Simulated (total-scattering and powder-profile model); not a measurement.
# Reading crystallite size from peak widths: CO₂

CO₂, orthorhombic, space group Cmce (No. 64); a = 5.272 Å, b = 4.775 Å and c = 6.587 Å (computed by DFT). The lines were simulated for Cu Kα₁ and Kα₂ radiation with everything equal but the crystallites: large ones, ones of 50 nm and 12 nm, and ones with a microstrain of 0.1 %. The left panel shows the shape that the simulation gives one line, without its neighbours; the right one shows the widths of all lines. All widths are those of the Kα₁ line alone; the Kα₂ line beside it widens the peak that is measured.

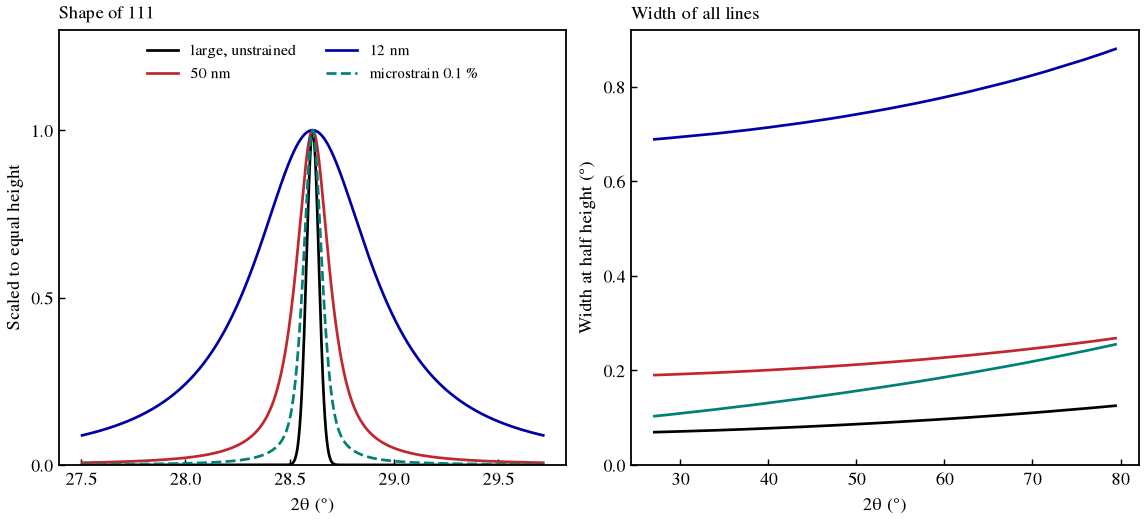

(111) at 28.6° is 0.070° wide for large, unstrained crystallites, which is the instrument's share, and 0.691° for crystallites of 12 nm. Scherrer's formula D = 0.9λ/(β cos θ), with the difference of 0.621° as β, gives 13.2 nm against the 12 nm put in; the two widths don't simply add, since the instrument's part is Gaussian and that of the size Lorentzian. Microstrain, a spread of the lattice constants, broadens lines by 4ε tan θ and so acts most at high angles (0.103° to 0.255° wide over this range at 0.1 %), while the size broadens them by 1/cos θ, nearly evenly at low angles. That difference tells the two apart. The structure is taken as given: this run doesn't tell whether it is the form that the compound takes at room conditions.
